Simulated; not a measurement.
# GaN (F-43m) under uniaxial strain along [001], part 2 of 3

Aim: how do the optical modes of GaN (F-43m) shift and split under this strain?

DFT LDA, scalar-relativistic, plane waves, PAW; PAW set soft_1.

So far. Step 3 (Tight relaxation): The forces vanish by symmetry and the pressure is -0.001 GPa, within the tolerances set. The cell now holds 11.05 Å³/atom.

## 4. Modes at rest

The modes at rest are the reference of the series, and the response to a field gives the dielectric tensor and the Born charges.

File input.yaml:

```yaml
crystal:
  lattice:
    - [0.0, 2.2276025128, 2.2276025128]
    - [2.2276025128, 0.0, 2.2276025128]
    - [2.2276025128, 2.2276025128, 0.0]
  atoms:
    - { symbol: "N", position: [0.25, 0.25, 0.25] }
    - { symbol: Ga, position: [0.0, 0.0, 0.0] }
kpoints:
  mp_grid: { grid: [12, 12, 12] }
hamiltonian:
  xc: lda
  pseudopotentials: { kind: paw, paw: { folder: soft_1 }, xc_functional: pbe }
scf:
  occupations: { method: fixed }
output:
  eigenvalues: true
phonons:
  method: dfpt
  dielectric: true
  rigid_motions: translations
```

On the command line:

```sh
$ dft run input.yaml --threads 4 --pin off --max-ram 10240MiB --backend cpu --events-out ev --progress --plain --runs-dir out
```

Numbers of over 12 decimals in the logs are rounded to 6 here.

Output:

```text
[...]
Crystal: 2 atoms, lattice volume = 22.108 Å³
Basis set: ecut = 420 eV, 411 PW (Γ), exchange–correlation on 48×48×48 points (8 copies of the dense FFT grid, shifted against one another)
Bands: 13, of which v1, the nominal top of the filled ones, is band 9 counted from 1 (8 counted from 0)
Symmetry: 24 space group operations
k-points: 280 of 1728 (irreducible under 4 space group operations, time reversal used)
[...]
SCF iter   1: F=—  HF=-4082.731356 eV  |F-HF|=—  |Δ(HF+E_count)|=         —  Δρ=1.07e-1  dr2=2.22e0  ethr=3.10e-3  ⟨swp⟩=4.0  Hψ=16107  notcnv=0  defer=373
[...]
SCF iter   8: F=-4082.087849 eV  HF=-4082.087849 eV  |F-HF|=6.46e-11  |Δ(HF+E_count)|=   1.83e-9  Δρ=7.48e-7  dr2=7.37e-11  ethr=1.00e-12  ⟨swp⟩=5.6  Hψ=22388  notcnv=0
SCF 1 converged in 8 iterations: F = -4082.087849 eV  dr2 = 7.37e-11
[...]
NSCF: frozen V_eff on 1 k-points
DFPT response loops at Γ: preconditioner auto → none (the input reference at scf.mixing.eps_inf says where Resta's filter doesn't serve); β = 0.50; Broyden in place of MSR1
── the response to a field inside a basis, on 12×12×12 k-points: an SCF that follows is theirs, and a resumed run solves both again ──
Bands: 10, of which v1, the nominal top of the filled ones, is band 9 counted from 1 (8 counted from 0)
k-points: 182 of 1728 (irreducible under 6 space group operations, time reversal used)
[...]
Eigensolver: Dense (182 Hₖ)
SCF iter   1: F=—  HF=-4082.089891 eV  |F-HF|=—  |Δ(HF+E_count)|=         —  Δρ=4.98e-4  dr2=9.51e-6  ethr=1.00e-1
[...]
SCF iter   4: F=-4082.089890 eV  HF=-4082.089890 eV  |F-HF|=5.46e-9  |Δ(HF+E_count)|=   1.03e-6  Δρ=1.35e-5  dr2=1.52e-8  ethr=1.31e-8
SCF 1 converged in 4 iterations: F = -4082.089890 eV  dr2 = 1.52e-8
[...]
SCF converged after 8 iterations
Free energy (F): -4082.087849 eV
[...]
Internal energy: -4082.087849 eV  (E = F + TS)
E sigma→0 (E₀):  -4082.087849 eV
Fermi energy:    9.805449 eV
[...]
--- Band table (eV; the first three rows and the last of 280) ---
  k-point 0: bands = [... 5 lower, -3.4683, 9.8054, 9.8054, 9.8054, 11.7667, 20.1474, 20.1474, 20.1474]
  k-point 1: bands = [... 5 lower, -3.4695, 8.9955, 9.7252, 9.7252, 12.3903, 19.7771, 20.2706, 20.2706]
  k-point 2: bands = [... 5 lower, -3.4701, 7.5114, 9.5173, 9.5173, 13.3165, 19.0935, 20.5188, 20.5188]
  k-point 279: bands = [... 5 lower, -1.2721, 3.8936, 5.9120, 5.9422, 15.9946, 18.3826, 20.2309, 20.8609]
--- Phonons (Γ-DFPT): 2 representative perturbations + reference, on 280 of 1728 k-points (Σ response iterations 6) ---
  k mesh reduced under 4 symmetry operations, with k and −k counted as one. Each operation leaves every solved perturbation unchanged. A smaller set is not considered because the run solves the response to a homogeneous field
  ASR residual: 3.808e-4 → 0.000e0 eV/Å²; symmetrization residual: 1.200e-6 eV/Å²
  ASR residual per site (eV/Å²): 3.81e-4 3.45e-4
  Γ frequencies (cm⁻¹): 0.00 0.00 0.00 552.51 552.51 552.51
  ε∞ (high-frequency dielectric tensor):
        5.757675     0.000000    -0.000000
        0.000000     5.757675     0.000000
       -0.000000     0.000000     5.757675
  ε⁰ (static dielectric tensor: ions relaxed, cell fixed):
       10.087917    -0.000000    -0.000000
       -0.000000    10.087917     0.000000
       -0.000000     0.000000    10.087917
  ε⁰ − ε∞ (ionic part):
        4.330243    -0.000000     0.000000
       -0.000000     4.330243     0.000000
        0.000000     0.000000     4.330243
  softest optical mode at Γ: 552.51 cm⁻¹; the repairs (sum rule, projections) moved no ω² at Γ by more than (2.74 cm⁻¹)²
  Born effective charges Z* (e; rows j = field, columns β = displacement):
    site 0:
        -2.63196   -0.00000   -0.00000
         0.00000   -2.63196   -0.00000
         0.00000   -0.00000   -2.63196
    site 1:
         2.63196    0.00000    0.00000
        -0.00000    2.63196    0.00000
        -0.00000    0.00000    2.63196
  Z* charge neutrality: 1.742e-4 e pre-enforcement
  solved inside a basis spanned on kpoints, on 12×12×12 k-points, its susceptibility summed on 16×16×16: ε∞ is read to err by 1.5e-2, Z* by 1.3e-2 e (field_mesh: kpoints solves on kpoints); Z* is corrected for what the basis lacks
  optical modes at Γ without the LO–TO term, one row a degenerate level:
      ω (cm⁻¹)  modes    IR ((D/Å)²/amu)
        552.51      3            41.1057
  optical modes at Γ + LO–TO along q̂ = [1.0000, 0.0000, 0.0000]:
      ω (cm⁻¹)  modes    IR ((D/Å)²/amu)
        552.51      2            27.4038
        731.34      1            13.7019
  optical modes at Γ + LO–TO along q̂ = [0.0000, 1.0000, 0.0000]:
      ω (cm⁻¹)  modes    IR ((D/Å)²/amu)
        552.51      2            27.4038
        731.34      1            13.7019
  optical modes at Γ + LO–TO along q̂ = [0.0000, 0.0000, 1.0000]:
      ω (cm⁻¹)  modes    IR ((D/Å)²/amu)
        552.51      2            27.4038
        731.34      1            13.7019
```

It took 22 s on 4 threads of Arm Neoverse V1, shared host; peak memory 0.63 GiB; 80 s of CPU time.

Reading the cycles: dr2 is the Hartree energy of the density residual (eV), the measure of convergence; HF is the Harris–Foulkes estimate of the energy, which meets the free energy F at convergence.

Numbers from this step:

```
sum-rule residual before enforcement                    : 3.81e-4 eV/Å²
miss of the charge sum rule                             : 1.74e-4 e
estimated error of the dielectric tensor                : 0.01491
estimated error of the Born charges                     : 0.01347 e
point group                                             : -43m
highest optical mode at the zone centre (no LO-TO term) : 552.5 cm⁻¹
lowest optical zone-centre mode                         : 552.5 cm⁻¹
mean high-frequency dielectric constant                 : 5.758
largest Born charge (third of the trace)                : -2.632 e
mean static dielectric constant                         : 10.09
top of the zone-centre spectrum with the field          : 731.3 cm⁻¹
```

Without the LO-TO term. Patterns of degenerate modes are one choice out of their space. Modes at Γ, with each element's share of the kinetic energy:

| mode | frequency (cm⁻¹) | symmetry | N % | Ga % |
| --- | --- | --- | --- | --- |
| 1 | 0.0 | acoustic | 17 | 83 |
| 2 | 0.0 | acoustic | 17 | 83 |
| 3 | 0.0 | acoustic | 17 | 83 |
| 4 | 552.5 | T2 | 83 | 17 |
| 5 | 552.5 | T2 | 83 | 17 |
| 6 | 552.5 | T2 | 83 | 17 |

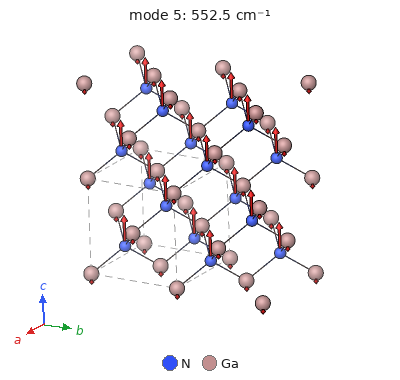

Displacement patterns of mode 5 at Γ; arrows are exaggerated. Bonds to atoms that aren't drawn are left out. 1×2×2 conventional cells are drawn. Some periodic images of atoms are drawn too.

Optical modes at the zone centre, without and with the macroscopic field of the longitudinal modes; each column is sorted by frequency, so a row need not hold one and the same mode. Modes with and without the field, by row:

| rank among optical modes | no field (cm⁻¹) | q along (1, 0, 0) (cm⁻¹) |
| --- | --- | --- |
| 1 | 552.5 | 552.5 |
| 2 | 552.5 | 552.5 |
| 3 | 552.5 | 731.3 |

Born charge (rows field, columns displacement) (e), principal values of the symmetric part by kind of site:

| atom | atoms with these values | low | middle | high | mean |
| --- | --- | --- | --- | --- | --- |
| N1 | 1 | -2.63 | -2.63 | -2.63 | -2.63 |
| Ga2 | 1 | 2.63 | 2.63 | 2.63 | 2.63 |

In full for Ga2:

```
2.63 0.00 0.00
0.00 2.63 0.00
0.00 0.00 2.63
```

High-frequency dielectric tensor:

```
5.76 0.00 0.00
0.00 5.76 0.00
0.00 0.00 5.76
```

Static dielectric tensor (ions relaxed, fixed cell):

```
10.09  0.00  0.00
 0.00 10.09  0.00
 0.00  0.00 10.09
```

Transverse modes. Infrared lines, with heights relative to the strongest:

| position (cm⁻¹) | label | relative intensity |
| --- | --- | --- |
| 552 | T2 | 100 |

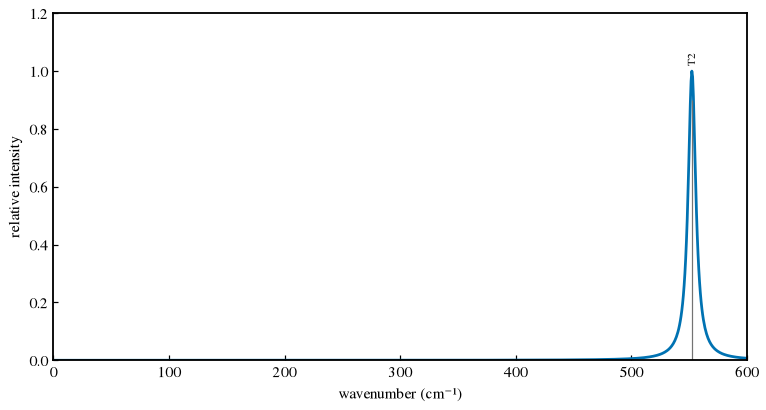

The infrared spectrum, broadened with Lorentzians of width 8 cm⁻¹; bars mark the lines.

Before it was imposed, the acoustic sum rule was missed by 3.8e-4 eV/Å² and the charge sum rule by 1.7e-4 e. Small misses are needed for a sound result but don't prove that mesh and cutoff are converged. The lowest optical mode is real, 553 cm⁻¹.

## 5. A member of the series: uniaxial strain of +4 % along [001]

The cell takes a uniaxial strain of +4 % along [001]. The strained length and the angles are held, while the rest of the cell and the atoms relax.

input.yaml, the sections that differ from step 4:

```yaml
crystal:
  lattice:
    - [0.0, 2.2048992332, 2.3167066132]
    - [2.2048992332, 0.0, 2.3167066132]
    - [2.2048992332, 2.2048992332, 0.0]
  atoms:
    - { symbol: "N", position: [0.25, 0.25, 0.25] }
    - { symbol: Ga, position: [0.0, 0.0, 0.0] }
  conventional_axes: [[-1, 1, 1], [1, -1, 1], [1, 1, -1]]
output:
  forces: true
  stress: true
  eigenvalues: true
relax:
  adjacent_minimum: "off"
  f_tol: 0.001
  max_steps: 60
  cell: { stress_tol: 0.01, fix: [c, angles] }
# kpoints, hamiltonian, scf: as in step 4
# phonons: removed
```

Output:

```text
[...]
Crystal: 2 atoms, lattice volume = 22.526 Å³
Basis set: ecut = 420 eV, 427 PW (Γ)
Bands: 13, of which v1, the nominal top of the filled ones, is band 9 counted from 1 (8 counted from 0)
Symmetry: 8 space group operations
[...]
k-points: 163 of 1728 (time reversal used)
[...]
k-point 162: bands = [... 5 lower, -1.9877, 2.9238, 7.0876, 7.0876, 13.1434, 16.7835, 20.7875, 23.7854]
--- Relaxed structure (4 steps of the walk, 4 accepted, 2 SCFs on fresh bases) ---
[...]
cell:  # Å, volume = 22.3805 Å³
    - [0, 2.197783, 2.3167066132]
    - [2.197783, 0, 2.3167066132]
    - [2.197783, 2.197783, 0]
  atoms:
    - { symbol: N, position: [0.25, 0.25, 0.25] }
    - { symbol: Ga, position: [0, 0, 0] }
[key lines of the parts left out:]
SCF converged after 4 iterations
Free energy (F): -4082.067268 eV
Fermi energy:    9.705299 eV
P = ⅓ Tr σ = -2.6065 GPa (-26.065 kbar)
```

Run time: 8.7 s. Hardware: 4 threads; peak memory 0.37 GiB.

Relaxation path:

| step | energy less that of the first step (eV) | largest force component (eV/Å) | pressure (GPa) | volume (Å³) |
| --- | --- | --- | --- | --- |
| 1 | 0.0000 | 0.0000 | -3.80 | 22.53 |
| 2 | -0.0007 | 0.0000 | -3.05 | 22.44 |
| 3 | -0.0009 | 0.0000 | -2.60 | 22.38 |
| 4* | -0.0006 | 0.0000 | -2.62 | 22.38 |
| 5 | -0.0006 | 0.0000 | -2.61 | 22.38 |
| 6* | -0.0006 | 0.0000 | -2.61 | 22.38 |

Relaxation steps marked * repeat the geometry before them on a plane-wave basis chosen anew for their cell, so energy and pressure can jump there.

The run keeps the 8 symmetry operations that it works with, so distortions that break them were not tested.

| conventional cell, symmetrised | before | after | change |
| --- | --- | --- | --- |
| a (Å) | 3.118 | 3.108 | -0.3 % |
| b (Å) | 3.118 | 3.108 | -0.3 % |
| c (Å) | 4.633 | 4.633 | -0.0 % |
| volume (Å³/atom) | 11.26 | 11.19 | -0.6 % |

The relaxed structure:

```cif
data_structure
_symmetry_space_group_name_H-M 'P 1'
_symmetry_Int_Tables_number 1
_cell_length_a 3.1933
_cell_length_b 3.1933
_cell_length_c 3.1081
_cell_angle_alpha 60.879
_cell_angle_beta 60.879
_cell_angle_gamma 58.243
_cell_volume 22.38
loop_
_atom_site_label
_atom_site_type_symbol
_atom_site_fract_x
_atom_site_fract_y
_atom_site_fract_z
_atom_site_occupancy
N1 N 0.25000 0.25000 0.25000 1
Ga2 Ga 0.00000 0.00000 0.00000 1
```

This step gave:

```
pressure          : -2.607 GPa
gap on the k-mesh : 1.781 eV
volume per atom   : 11.19 Å³
```

The forces vanish by symmetry.

The cell shrank by 0.6 % in volume.

## 6. Modes of this member: uniaxial strain of +4 % along [001]

The zone-centre modes follow for uniaxial strain of +4 % along [001], with the response to a field.

input.yaml, the sections that differ from step 5:

```yaml
crystal:
  lattice:
    - [0.0, 2.1977832374, 2.3167066132]
    - [2.1977832374, 0.0, 2.3167066132]
    - [2.1977832374, 2.1977832374, 0.0]
  atoms:
    - { symbol: "N", position: [0.25, 0.25, 0.25] }
    - { symbol: Ga, position: [0.0, 0.0, 0.0] }
output:
  eigenvalues: true
phonons:
  method: dfpt
  dielectric: true
  rigid_motions: translations
# kpoints, hamiltonian, scf: as in step 5
# relax: removed
```

Output:

```text
[...]
Crystal: 2 atoms, lattice volume = 22.381 Å³
Basis set: ecut = 420 eV, 427 PW (Γ), exchange–correlation on 48×48×48 points (8 copies of the dense FFT grid, shifted against one another)
Bands: 13, of which v1, the nominal top of the filled ones, is band 9 counted from 1 (8 counted from 0)
Symmetry: 8 space group operations
k-points: 868 of 1728 (irreducible under 1 space group operation, time reversal used)
[...]
SCF iter   1: F=—  HF=-4082.692222 eV  |F-HF|=—  |Δ(HF+E_count)|=         —  Δρ=1.05e-1  dr2=2.16e0  ethr=3.10e-3  ⟨swp⟩=4.0  Hψ=50080  notcnv=0  defer=1182
[...]
SCF iter   9: F=-4082.067268 eV  HF=-4082.067268 eV  |F-HF|=2.27e-12  |Δ(HF+E_count)|=  2.32e-11  Δρ=8.62e-8  dr2=1.08e-12  ethr=1.00e-12  ⟨swp⟩=6.0  Hψ=59090  notcnv=0
SCF 1 converged in 9 iterations: F = -4082.067268 eV  dr2 = 1.08e-12
[...]
Bands: 10, of which v1, the nominal top of the filled ones, is band 9 counted from 1 (8 counted from 0)
k-points: 468 of 1728 (irreducible under 2 space group operations, time reversal used)
[...]
Eigensolver: Dense (468 Hₖ)
SCF iter   1: F=—  HF=-4082.069514 eV  |F-HF|=—  |Δ(HF+E_count)|=         —  Δρ=5.03e-4  dr2=9.80e-6  ethr=1.00e-1
[...]
SCF iter   4: F=-4082.069513 eV  HF=-4082.069513 eV  |F-HF|=6.38e-9  |Δ(HF+E_count)|=   1.09e-6  Δρ=1.38e-5  dr2=1.65e-8  ethr=1.40e-8
SCF 1 converged in 4 iterations: F = -4082.069513 eV  dr2 = 1.65e-8
[...]
WARN: field response: ε∞ stands inside a basis, on 12×12×12 points; the force constants stand on the 12×12×12 k-mesh, whose period is 13.51 times the interband length at k = (0.0000, 0.0000, 0.0000), direct gap 1.781 eV, under 14: take them and everything formed from them as unconverged, and compare with a denser kpoints.mp_grid
SCF converged after 9 iterations
Free energy (F): -4082.067268 eV
[...]
Internal energy: -4082.067268 eV  (E = F + TS)
E sigma→0 (E₀):  -4082.067268 eV
Fermi energy:    9.705299 eV
[...]
--- Band table (eV; the first three rows and the last of 868) ---
  k-point 0: bands = [... 5 lower, -3.6610, 9.4276, 9.7053, 9.7053, 11.4858, 19.8504, 19.8504, 19.9896]
  k-point 1: bands = [... 5 lower, -3.6631, 8.7789, 9.4494, 9.6355, 12.1221, 19.4648, 19.9923, 20.0888]
  k-point 2: bands = [... 5 lower, -3.6627, 7.3208, 9.2086, 9.4547, 13.0489, 18.7475, 20.2631, 20.3148]
  k-point 867: bands = [... 5 lower, -2.2671, 2.3597, 8.3957, 8.8187, 14.2225, 18.3298, 19.6518, 20.3504]
[...]
k mesh reduced under 1 symmetry operation, with k and −k counted as one. Each operation leaves every solved perturbation unchanged. A smaller set is not considered because the run solves the response to a homogeneous field
  ASR residual: 5.597e-5 → 0.000e0 eV/Å²; symmetrization residual: 4.294e-6 eV/Å²
  ASR residual per site (eV/Å²): 5.60e-5 8.55e-6
  Γ frequencies (cm⁻¹): 0.00 0.00 0.00 534.95 534.95 550.65
  ε∞ (high-frequency dielectric tensor):
        5.819925    -0.000000    -0.000000
       -0.000000     5.819925    -0.000000
       -0.000000    -0.000000     5.935388
  ε⁰ (static dielectric tensor: ions relaxed, cell fixed):
       10.308235    -0.000000    -0.000000
       -0.000000    10.308235     0.000000
       -0.000000     0.000000    10.508626
  ε⁰ − ε∞ (ionic part):
        4.488310    -0.000000    -0.000000
       -0.000000     4.488310     0.000000
       -0.000000     0.000000     4.573238
[...]
Born effective charges Z* (e; rows j = field, columns β = displacement):
    site 0:
        -2.61035    0.00000    0.00000
         0.00000   -2.61035    0.00000
        -0.00000    0.00000   -2.71228
    site 1:
         2.61035   -0.00000   -0.00000
        -0.00000    2.61035   -0.00000
         0.00000   -0.00000    2.71228
  Z* charge neutrality: 8.494e-4 e pre-enforcement
[...]
optical modes at Γ without the LO–TO term, one row a degenerate level:
      ω (cm⁻¹)  modes    IR ((D/Å)²/amu)
        534.95      2            26.9556
        550.65      1            14.5510
  optical modes at Γ + LO–TO along q̂ = [1.0000, 0.0000, 0.0000]:
      ω (cm⁻¹)  modes    IR ((D/Å)²/amu)
        534.95      1            13.4778
        550.65      1            14.5510
        711.94      1            13.4778
  optical modes at Γ + LO–TO along q̂ = [0.0000, 1.0000, 0.0000]:
      ω (cm⁻¹)  modes    IR ((D/Å)²/amu)
        534.95      1            13.4778
        550.65      1            14.5510
        711.94      1            13.4778
  optical modes at Γ + LO–TO along q̂ = [0.0000, 0.0000, 1.0000]:
      ω (cm⁻¹)  modes    IR ((D/Å)²/amu)
        534.95      2            26.9556
        732.70      1            14.5510
```

The job ended after 74 s (4 threads; peak memory 1.3 GiB; 4.7 min of CPU time).

Numbers from this step:

* sum-rule residual before enforcement: 5.60e-5 eV/Å²
* miss of the charge sum rule: 8.49e-4 e
* estimated error of the dielectric tensor: 0.01592
* estimated error of the Born charges: 0.01443 e
* point group: -42m
* highest optical mode at the zone centre (no LO-TO term): 550.6 cm⁻¹
* lowest optical zone-centre mode: 535.0 cm⁻¹
* mean high-frequency dielectric constant: 5.858
* largest Born charge (third of the trace): -2.644 e
* mean static dielectric constant: 10.38
* top of the zone-centre spectrum with the field: 732.7 cm⁻¹

Without the LO-TO term. Patterns of degenerate modes are one choice out of their space. The modes at Γ (shares of kinetic energy by element, %):

| mode | frequency (cm⁻¹) | symmetry | N % | Ga % |
| --- | --- | --- | --- | --- |
| 1 | 0.0 | acoustic | 17 | 83 |
| 2 | 0.0 | acoustic | 17 | 83 |
| 3 | 0.0 | acoustic | 17 | 83 |
| 4 | 535.0 | E | 83 | 17 |
| 5 | 535.0 | E | 83 | 17 |
| 6 | 550.6 | B2 | 83 | 17 |

Transverse modes. Lines of the infrared spectrum (strongest = 100):

| position (cm⁻¹) | label | relative intensity |
| --- | --- | --- |
| 535 | E | 100 |
| 551 | B2 | 54 |

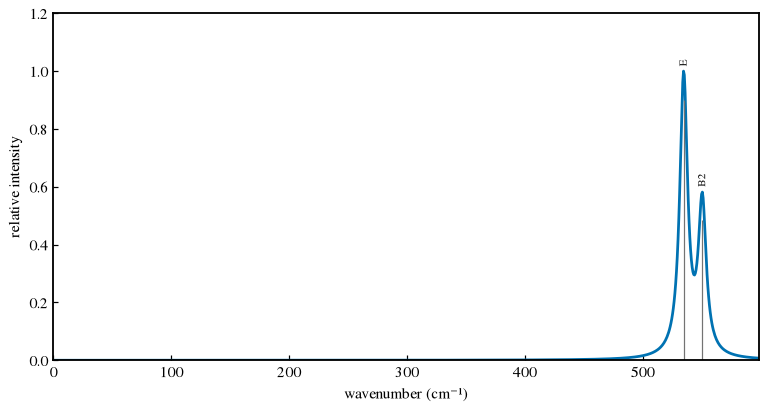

The infrared spectrum, broadened with Lorentzians of width 8 cm⁻¹; bars mark the lines.

Without the LO-TO term the lowest optical mode is real, 535 cm⁻¹, and the highest lies at 550.6 cm⁻¹.

The log warns of the k mesh: “the force constants stand on the 12×12×12 k-mesh, whose period is 13.51 times the interband length at k = (0.0000, 0.0000, 0.0000), direct gap 1.781 eV, under 14: take them and everything formed from them as unconverged”. So the frequencies of this run count as unconverged too.

(Part 2 of 3 ends here.)

[Logs are printed without paths, hosts, clocks, repeated set-up lines and the standing remarks that a program may print on its own settings, such as how far it seeks lower states.]

[Hosts, paths, dates, database ids (printed as entryN), source tags and the programs' standing remarks are cut or masked in the printed files.]
